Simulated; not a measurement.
Ga4S6 (charge −1): geometry relaxation

Ga4S6, charge −1, multiplicity 2, computed with UKS PBE-D4/def2-SVP.

The geometry: GFN2-xTB start. Figures and captions count atoms from 1; the log counts them from 0 in places.

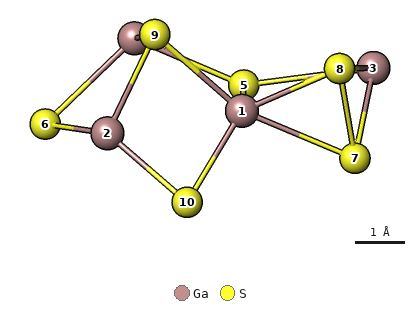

*The structure as given in the input (ball-and-stick view, seen at a tilt; atoms are numbered from 1 in the order of the input). Sticks mark near contacts.*

Bond lengths as drawn: Ga–S 2.20 to 2.74 Å and S–S 2.11 Å.

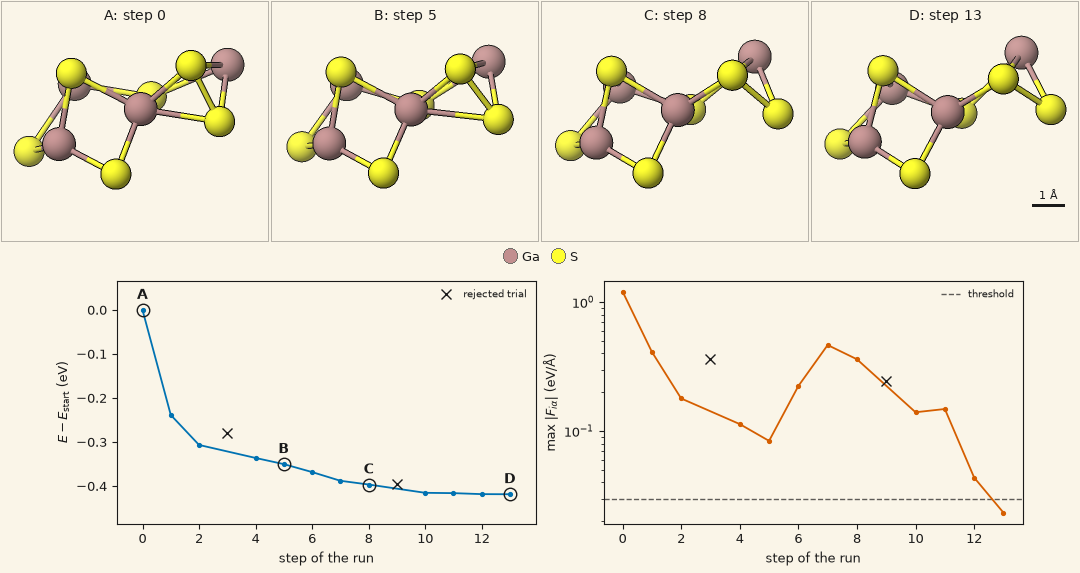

*Frames of the relaxation (ball-and-stick view, seen at a tilt) above the curves, on which the letters mark them (the first geometry is step 0 here and step 1 in the log).*

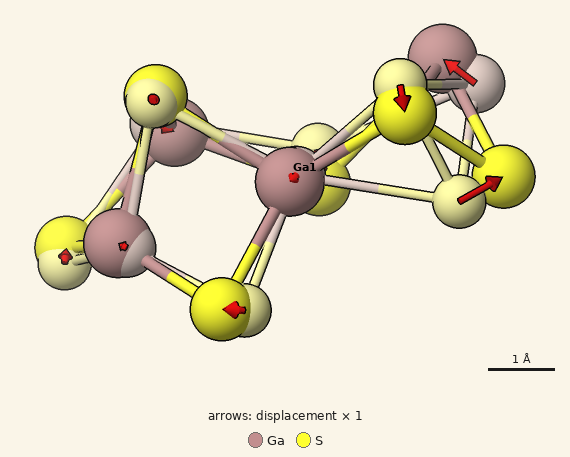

*Start (faint) and end (solid) with the displacements as red arrows, at true length (ball-and-stick view, seen at a tilt). The two geometries are laid on each other by the best rigid fit.*

The energy falls by 0.418 eV in 13 geometry steps. The largest force component goes from 1.2 to 0.023 eV/Å. The line search rejected the trial steps at points 3, 9 (counted from 0) and went back. The atom that moves furthest after the best rigid fit is S7 (0.84 Å). Largest moves by element: S 0.84 Å, Ga 0.63 Å. Among the contacts that change: Ga1–S7 2.542 → 3.272 Å, Ga4–S9 2.705 → 2.478 Å, Ga4–S6 2.598 → 2.426 Å, Ga4–S5 2.471 → 2.362 Å. Bonds break: Ga1–S7 (2.54 → 3.27 Å). Among the angles that change: Ga3–S5–Ga4 146.4° → 115.2°, Ga1–S8–S7 69.6° → 95.5°, S8–Ga1–S9 107.8° → 115.0°. (Atoms are counted from 1 in the order of the input.)

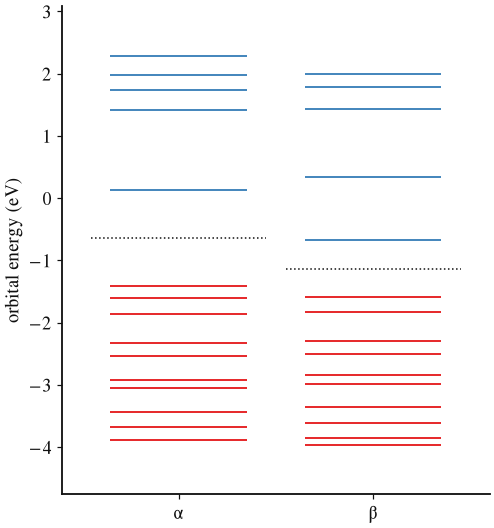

*Orbital energies near the frontier for α and β spins; the dotted line parts filled from empty levels, and levels within 0.02 eV of each other stand side by side.*

α: highest filled −1.41 eV, lowest empty 0.13 eV, 1.54 eV apart; β: highest filled −1.59 eV, lowest empty −0.68 eV, 0.91 eV apart.

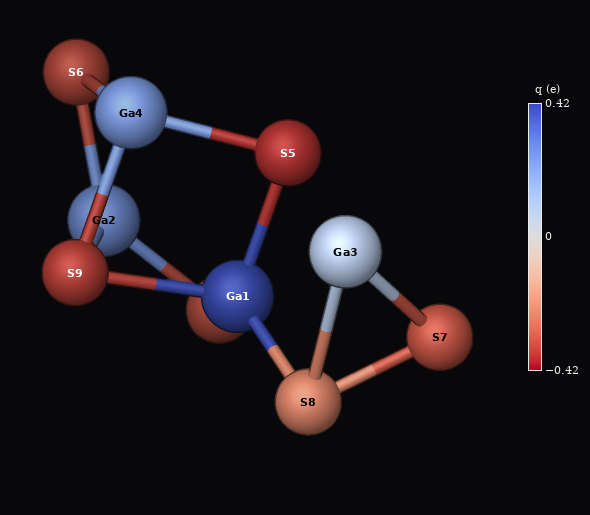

*Mulliken charges, as the colour of each atom (ball-and-stick view, seen at a tilt; atoms are numbered from 1 in the order of the input; Mulliken charges depend strongly on the basis).*

By element: Ga +0.08 to +0.40 and S −0.37 to −0.23 e.

The input and output of the run follow.

Input file
```yaml
crystal:
  periodic: [false, false, false]
  atoms:
    - {symbol: Ga, position_ang: [0.732600, 0.203460, -0.080240]}
    - {symbol: Ga, position_ang: [-0.055410, -2.346920, 0.854080]}
    - {symbol: Ga, position_ang: [-0.082650, 3.224360, -1.459110]}
    - {symbol: Ga, position_ang: [-2.371610, -0.415010, 1.062280]}
    - {symbol: S, position_ang: [-1.380410, 0.918550, -0.766720]}
    - {symbol: S, position_ang: [-2.154970, -2.980540, 0.711160]}
    - {symbol: S, position_ang: [1.801430, 1.582170, -1.928710]}
    - {symbol: S, position_ang: [1.923710, 2.198750, 0.088940]}
    - {symbol: S, position_ang: [0.076430, -0.483940, 2.210970]}
    - {symbol: S, position_ang: [1.510900, -1.900890, -0.692640]}
basis:
  gaussian: {orbitals: def2-SVP}
total_charge: -1
magnetization: {spin_polarized: true, initial_magnetization: 1}
hamiltonian: {xc: pbe, dispersion: d4}
scf: {lower_state_search: "off"}
output: {orbitals: {seedname: orbitals}}
relax: {f_tol: 0.03, max_steps: 70}
```

Command:
```bash
dft run in.yaml --threads 4 --pin off --events-out ev --progress --plain --max-ram 6963MiB
```

Output
```
Functional definition: PBE
  name "PBE"
  cite "Perdew, Burke & Ernzerhof, Phys. Rev. Lett. 77, 3865 (1996) doi:10.1103/PhysRevLett.77.3865"
  parent pbe
  parameter kappa = 0.804
  parameter beta = 0.06672455060314922
  exchange = pbe_x(kappa = kappa, mu = beta*pi^2/3)
  correlation = pbe_c(beta = beta)
these checks for a lower state are left out or cut short: stability, starts, cluster_reference, orbital_swaps, neighbouring_geometries, increment
2650 factors; their error is unknown
mean field evaluation 1: about -274425.2786 eV, gradient 4.2e1 eV
mean field evaluation 2: about -274402.2799 eV, gradient 8.1e1 eV
mean field evaluation 4: about -274430.1537 eV, gradient 4.4e0 eV
mean field evaluation 8: about -274430.3044 eV, gradient 2.4e-1 eV
mean field evaluation 16: about -274430.1187 eV, gradient 4.2e-3 eV
mean field -274430.11866693 eV, -10085.1208455942 hartree, gradient 3.8e-6 eV, S^2 0.753013; 0 other end points of the search recorded, 0 dependent functions left out
the calculation of the forces begins
reference -274430.11871524 eV, -10085.1208473697 hartree; 111, 110 occupied and 125, 126 virtual orbitals, 2650 factors
relax step   1: F+E_penalty+E_count = -274431.18434095 eV  Δ(F+E_penalty+E_count) = +0.000e0 eV  max|allowed force component| = 1.207e0 eV/Å  Δτ_max = 0.0000 Å  (24 SCF iters, accepted)
these checks for a lower state are left out or cut short: stability, starts, cluster_reference, orbital_swaps, neighbouring_geometries, increment
2650 factors; their error is unknown
mean field evaluation 32: about -274430.3406 eV, gradient 6.1e-2 eV
mean field -274430.34068677 eV, -10085.1290046729 hartree, gradient 2.3e-6 eV, S^2 0.752230; 0 other end points of the search recorded, 0 dependent functions left out
[... from here on the field's lines of each further geometry are left out, up to the last ...]
relax step   2: F+E_penalty+E_count = -274431.42275210 eV  Δ(F+E_penalty+E_count) = -2.384e-1 eV  max|allowed force component| = 4.115e-1 eV/Å  Δτ_max = 0.1904 Å  (28 SCF iters, accepted)
relax step   3: F+E_penalty+E_count = -274431.49078762 eV  Δ(F+E_penalty+E_count) = -6.804e-2 eV  max|allowed force component| = 1.790e-1 eV/Å  Δτ_max = 0.0694 Å  (23 SCF iters, accepted)
relax step   4: F+E_penalty+E_count = -274431.46476289 eV  Δ(F+E_penalty+E_count) = +2.602e-2 eV  max|allowed force component| = 3.652e-1 eV/Å  Δτ_max = 0.2000 Å  (27 SCF iters, rejected (line search))
relax step   5: F+E_penalty+E_count = -274431.52033976 eV  Δ(F+E_penalty+E_count) = -2.955e-2 eV  max|allowed force component| = 1.134e-1 eV/Å  Δτ_max = 0.0975 Å  (22 SCF iters, accepted)
relax step   6: F+E_penalty+E_count = -274431.53437784 eV  Δ(F+E_penalty+E_count) = -1.404e-2 eV  max|allowed force component| = 8.402e-2 eV/Å  Δτ_max = 0.1000 Å  (22 SCF iters, accepted)
relax step   7: F+E_penalty+E_count = -274431.55242381 eV  Δ(F+E_penalty+E_count) = -1.805e-2 eV  max|allowed force component| = 2.236e-1 eV/Å  Δτ_max = 0.1500 Å  (26 SCF iters, accepted)
relax step   8: F+E_penalty+E_count = -274431.57218158 eV  Δ(F+E_penalty+E_count) = -1.976e-2 eV  max|allowed force component| = 4.647e-1 eV/Å  Δτ_max = 0.1938 Å  (26 SCF iters, accepted)
relax step   9: F+E_penalty+E_count = -274431.58066226 eV  Δ(F+E_penalty+E_count) = -8.481e-3 eV  max|allowed force component| = 3.604e-1 eV/Å  Δτ_max = 0.0557 Å  (22 SCF iters, accepted)
relax step  10: F+E_penalty+E_count = -274431.57880805 eV  Δ(F+E_penalty+E_count) = +1.854e-3 eV  max|allowed force component| = 2.427e-1 eV/Å  Δτ_max = 0.1996 Å  (26 SCF iters, rejected (line search))
relax step  11: F+E_penalty+E_count = -274431.59949612 eV  Δ(F+E_penalty+E_count) = -1.883e-2 eV  max|allowed force component| = 1.400e-1 eV/Å  Δτ_max = 0.0981 Å  (22 SCF iters, accepted)
relax step  12: F+E_penalty+E_count = -274431.60022648 eV  Δ(F+E_penalty+E_count) = -7.304e-4 eV  max|allowed force component| = 1.484e-1 eV/Å  Δτ_max = 0.1000 Å  (22 SCF iters, accepted)
the calculation of the forces begins
reference -274430.53761229 eV, -10085.1362415524 hartree; 111, 110 occupied and 125, 126 virtual orbitals, 2650 factors
relax step  13: F+E_penalty+E_count = -274431.60246943 eV  Δ(F+E_penalty+E_count) = -2.243e-3 eV  max|allowed force component| = 4.364e-2 eV/Å  Δτ_max = 0.0296 Å  (23 SCF iters, accepted)
these checks for a lower state are left out or cut short: stability, starts, cluster_reference, orbital_swaps, neighbouring_geometries, increment
2650 factors; their error is unknown
mean field -274430.53710566 eV, -10085.1362229340 hartree, gradient 2.3e-6 eV, S^2 0.752397; 0 other end points of the search recorded, 0 dependent functions left out
the calculation of the forces begins
reference -274430.53715425 eV, -10085.1362247196 hartree; 111, 110 occupied and 125, 126 virtual orbitals, 2650 factors
relax step  14: F+E_penalty+E_count = -274431.60272248 eV  Δ(F+E_penalty+E_count) = -2.530e-4 eV  max|allowed force component| = 2.334e-2 eV/Å  Δτ_max = 0.0094 Å  (21 SCF iters, accepted)
Total energy: -274431.60277107 eV, -10085.1753854153 hartree
Atom 0 at     0.825780     0.058566    -0.038258 Å, force     0.023335    -0.010215    -0.001123 eV/Å
Atom 1 at    -0.152617    -2.374994     0.985900 Å, force     0.000365    -0.009199     0.011201 eV/Å
Atom 2 at    -0.250792     3.152025    -0.863328 Å, force     0.002867    -0.000359    -0.001144 eV/Å
Atom 3 at    -2.184773    -0.355268     0.843634 Å, force    -0.022104     0.005011     0.012503 eV/Å
Atom 4 at    -1.178798     0.535200    -1.099129 Å, force     0.009068    -0.003487     0.010102 eV/Å
Atom 5 at    -2.308441    -2.778177     0.808042 Å, force     0.011904     0.004570    -0.002439 eV/Å
Atom 6 at     1.634733     2.342579    -2.237121 Å, force     0.002463     0.010605    -0.005766 eV/Å
Atom 7 at     2.127563     1.927948    -0.200696 Å, force    -0.009408    -0.001823     0.000402 eV/Å
Atom 8 at    -0.096034    -0.366062     2.176488 Å, force    -0.011730     0.000776    -0.019936 eV/Å
Atom 9 at     1.583400    -2.141826    -0.375522 Å, force    -0.006760     0.004120    -0.003800 eV/Å
Dipole moment:    -0.209047    -0.243416     0.468083 e Å
Checks for a lower state left out: stability, starts, cluster_reference, orbital_swaps, neighbouring_geometries, increment
```

Trajectory as extended XYZ (Å, eV, eV/Å), 10 of the 14 frames kept, from step=1 to step=14
```
10
Properties=species:S:1:pos:R:3:forces:R:3 step=1 energy=-274431.18434
Ga    0.7326    0.2035   -0.0802   -0.1975   0.1252   0.2383
Ga   -0.0554   -2.3469    0.8541   -0.0109   0.3348  -0.0668
Ga   -0.0827    3.2244   -1.4591    0.0498  -0.3144   0.2250
Ga   -2.3716   -0.4150    1.0623    0.9257  -0.2877  -0.0772
S    -1.3804    0.9185   -0.7667   -0.1617  -0.3319   0.0722
S    -2.1550   -2.9805    0.7112   -0.0507   0.4864   0.0668
S     1.8014    1.5822   -1.9287    0.0176  -0.0010  -1.2069
S     1.9237    2.1987    0.0889    0.1298   0.2693   0.8543
S     0.0764   -0.4839    2.2110   -0.5748  -0.2191  -0.2727
S     1.5109   -1.9009   -0.6926   -0.1274  -0.0616   0.1670
10
Properties=species:S:1:pos:R:3:forces:R:3 step=2 energy=-274431.42275
Ga    0.7188    0.2533   -0.0717    0.1357   0.2193  -0.2152
Ga   -0.1010   -2.2821    0.8338    0.3530  -0.4018  -0.2940
Ga   -0.1149    3.0888   -1.3293   -0.0704   0.1509  -0.0293
Ga   -2.1951   -0.4599    1.0742   -0.2629   0.2018  -0.0472
S    -1.4138    0.8090   -0.8369    0.0263  -0.3170   0.2445
S    -2.1966   -2.9150    0.7035    0.0633   0.3055   0.0837
S     1.8356    1.6070   -1.9839    0.0529   0.0654  -0.4115
S     1.9828    2.2078    0.0888   -0.0453  -0.1999   0.3205
S     0.0033   -0.4531    2.2065   -0.1831   0.0250   0.1325
S     1.4811   -1.8560   -0.6849   -0.0695  -0.0492   0.2159
10
Properties=species:S:1:pos:R:3:forces:R:3 step=4 energy=-274431.46476 accepted=F
Ga    0.7463    0.2225   -0.1267    0.0275  -0.3652   0.1616
Ga   -0.0814   -2.3295    0.8130   -0.1713   0.1602   0.0114
Ga   -0.2559    3.0550   -1.2312   -0.0668   0.1970   0.1487
Ga   -2.1746   -0.3462    1.0772    0.0105  -0.0503  -0.0686
S    -1.3659    0.6319   -0.9638    0.0006   0.0057   0.1745
S    -2.2671   -2.7366    0.7307    0.2317  -0.0548  -0.0310
S     1.7404    1.8207   -2.0350    0.2916  -0.0317  -0.0677
S     2.0713    2.0226    0.1237   -0.1141   0.3033  -0.2454
S    -0.0202   -0.4535    2.1935   -0.0875   0.0399  -0.0545
S     1.6070   -1.8869   -0.5814   -0.1222  -0.2041  -0.0290
10
Properties=species:S:1:pos:R:3:forces:R:3 step=5 energy=-274431.52034
Ga    0.7504    0.2237   -0.1027   -0.0099  -0.0503   0.0527
Ga   -0.0834   -2.3192    0.8229   -0.0527   0.0093   0.0399
Ga   -0.1756    3.1097   -1.2744    0.0199  -0.0150   0.0371
Ga   -2.2060   -0.4080    1.0822   -0.0007   0.0272  -0.0200
S    -1.3817    0.7068   -0.8659    0.0276  -0.0203  -0.0146
S    -2.2287   -2.8131    0.7165    0.0355   0.0145  -0.0108
S     1.8114    1.7378   -2.0555   -0.0211   0.0799   0.0476
S     2.0021    2.1263    0.0913   -0.0251  -0.0292  -0.1134
S    -0.0402   -0.4619    2.2068    0.0094  -0.0088  -0.0223
S     1.5517   -1.9021   -0.6213    0.0170  -0.0073   0.0039
10
Properties=species:S:1:pos:R:3:forces:R:3 step=7 energy=-274431.55242
Ga    0.7814    0.1527   -0.0440   -0.0351  -0.0516   0.0499
Ga   -0.1114   -2.3503    0.8932    0.0770  -0.0381  -0.1144
Ga   -0.2215    3.1681   -1.1328    0.0966  -0.1499  -0.0219
Ga   -2.1831   -0.3639    1.0042   -0.0748  -0.0362  -0.0824
S    -1.2858    0.6270   -0.9664    0.0039   0.0442   0.0811
S    -2.2573   -2.7874    0.7236   -0.0285   0.0149   0.0331
S     1.7343    1.9500   -2.1591   -0.0369   0.1461   0.1833
S     2.0316    2.0411   -0.0030    0.0066   0.0258  -0.2236
S    -0.0550   -0.4529    2.2180    0.0247   0.0839   0.0344
S     1.5668   -1.9844   -0.5337   -0.0336  -0.0391   0.0605
10
Properties=species:S:1:pos:R:3:forces:R:3 step=8 energy=-274431.57218
Ga    0.7995    0.1105   -0.0015   -0.0371  -0.0105  -0.0349
Ga   -0.1344   -2.3659    0.9315    0.1578  -0.0451  -0.1888
Ga   -0.2374    3.1685   -1.0526    0.0975  -0.0761  -0.0288
Ga   -2.1943   -0.3545    0.9558   -0.0044  -0.0634  -0.0995
S    -1.2343    0.5921   -1.0021   -0.0285   0.0035   0.0743
S    -2.2780   -2.7907    0.7389   -0.0522   0.0410   0.0468
S     1.7103    2.1280   -2.2320   -0.0318   0.0422   0.4647
S     2.0655    1.9871   -0.0810    0.0007   0.1106  -0.4240
S    -0.0708   -0.4396    2.2210    0.0035   0.0883   0.0507
S     1.5739   -2.0355   -0.4780   -0.1055  -0.0905   0.1394
10
Properties=species:S:1:pos:R:3:forces:R:3 step=10 energy=-274431.57881 accepted=F
Ga    0.8492    0.0391   -0.0425    0.0044  -0.1092   0.1618
Ga   -0.1504   -2.3806    0.9864   -0.0537  -0.0078   0.1198
Ga   -0.2593    3.2195   -0.8396    0.0643  -0.1930  -0.0040
Ga   -2.1731   -0.3520    0.8022   -0.0531  -0.0064   0.1105
S    -1.1280    0.5649   -1.0945   -0.1803   0.0197  -0.1289
S    -2.3081   -2.7711    0.8121   -0.0152  -0.0315  -0.0691
S     1.5638    2.3103   -2.2307    0.0119   0.1385  -0.2427
S     2.1150    1.9182   -0.2230    0.1517   0.0877   0.1905
S    -0.1145   -0.3698    2.1763    0.0813  -0.0106  -0.0981
S     1.6054   -2.1784   -0.3468   -0.0113   0.1127  -0.0400
10
Properties=species:S:1:pos:R:3:forces:R:3 step=11 energy=-274431.59950
Ga    0.8201    0.0808   -0.0109    0.0170  -0.0020  -0.0036
Ga   -0.1489   -2.3745    0.9609    0.0197  -0.0161  -0.0036
Ga   -0.2397    3.1661   -0.9295    0.0026   0.0000   0.0080
Ga   -2.1938   -0.3608    0.8758   -0.0084  -0.0137   0.0242
S    -1.1927    0.5600   -1.0536   -0.0032   0.0039  -0.0190
S    -2.2996   -2.7883    0.7792   -0.0122   0.0108   0.0068
S     1.6480    2.2674   -2.2464    0.0361  -0.0030   0.1362
S     2.1170    1.9511   -0.1711   -0.0375   0.0139  -0.1400
S    -0.0919   -0.3970    2.1970   -0.0230   0.0230  -0.0065
S     1.5816   -2.1049   -0.4014    0.0088  -0.0166  -0.0024
10
Properties=species:S:1:pos:R:3:forces:R:3 step=13 energy=-274431.60247
Ga    0.8330    0.0552   -0.0356   -0.0111  -0.0079  -0.0069
Ga   -0.1517   -2.3758    0.9888   -0.0161   0.0205   0.0018
Ga   -0.2523    3.1563   -0.8640    0.0099  -0.0247  -0.0008
Ga   -2.1912   -0.3560    0.8461    0.0183  -0.0010  -0.0145
S    -1.1728    0.5313   -1.0931   -0.0191   0.0150  -0.0101
S    -2.3085   -2.7791    0.8048    0.0209   0.0078   0.0097
S     1.6342    2.3492   -2.2389   -0.0058   0.0062  -0.0042
S     2.1286    1.9281   -0.2051    0.0051   0.0082   0.0111
S    -0.1016   -0.3608    2.1761    0.0176  -0.0436  -0.0195
S     1.5822   -2.1485   -0.3791   -0.0197   0.0195   0.0333
10
Properties=species:S:1:pos:R:3:forces:R:3 step=14 energy=-274431.60272
Ga    0.8258    0.0586   -0.0383    0.0233  -0.0102  -0.0011
Ga   -0.1526   -2.3750    0.9859    0.0004  -0.0092   0.0112
Ga   -0.2508    3.1520   -0.8633    0.0029  -0.0004  -0.0011
Ga   -2.1848   -0.3553    0.8436   -0.0221   0.0050   0.0125
S    -1.1788    0.5352   -1.0991    0.0091  -0.0035   0.0101
S    -2.3084   -2.7782    0.8080    0.0119   0.0046  -0.0024
S     1.6347    2.3426   -2.2371    0.0025   0.0106  -0.0058
S     2.1276    1.9279   -0.2007   -0.0094  -0.0018   0.0004
S    -0.0960   -0.3661    2.1765   -0.0117   0.0008  -0.0199
S     1.5834   -2.1418   -0.3755   -0.0068   0.0041  -0.0038
```

Results in brief

```tsv
quantity	value
outcome	converged
total energy	−274431.6028 eV
mean-field energy	−274430.5372 eV
dispersion energy	−1.0656 eV
⟨S²⟩	0.752
HOMO (either spin)	−1.41 eV
LUMO (either spin)	−0.68 eV
largest force (length of the vector) at the end	0.026 eV/Å
hardware	4 threads of Intel Xeon @ 2.90GHz, 54 GiB of memory available, shared host
wall time	94 s (CPU time 5.5 min)
peak memory	0.67 GiB
```
